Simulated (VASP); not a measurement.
# The crystal structure of Bi₂TeSe₂

Skippenite (Bi₂TeSe₂), trigonal, space group R3̄m (No. 166); a = 4.252 Å and c = 30.493 Å. This is the relaxed structure, by r²SCAN in VASP.

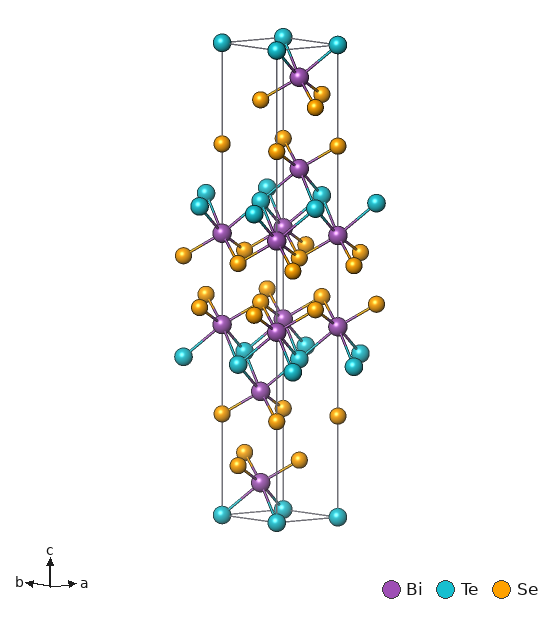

The frame is the conventional cell. Atoms beyond the cell are drawn where they complete the neighbours of those inside.

Around each Bi lie three Se and three Te, at the corners of a distorted octahedron, three at 2.88 Å and three at 3.25 Å. Each Te is bound to six Bi. Each Se is bound to three Bi. The bonds drawn link the atoms into layers; none run from one layer to the next.

With 3 formula units in a cell of 477.4 Å³ the density is 7.34 g/cm³. The relaxed cell's volume is 8.1 % larger than the measured one.

Cost of the run (VASP, relaxation (driven by ASE), r2SCAN, Bi2TeSe2, 5 atoms, k-mesh 7×7×7, cutoff 400 eV): 34 min of wall time on 4 MPI ranks of Intel Xeon Platinum 8259CL at 2.50GHz (Skylake/Cascade Lake), shared host.
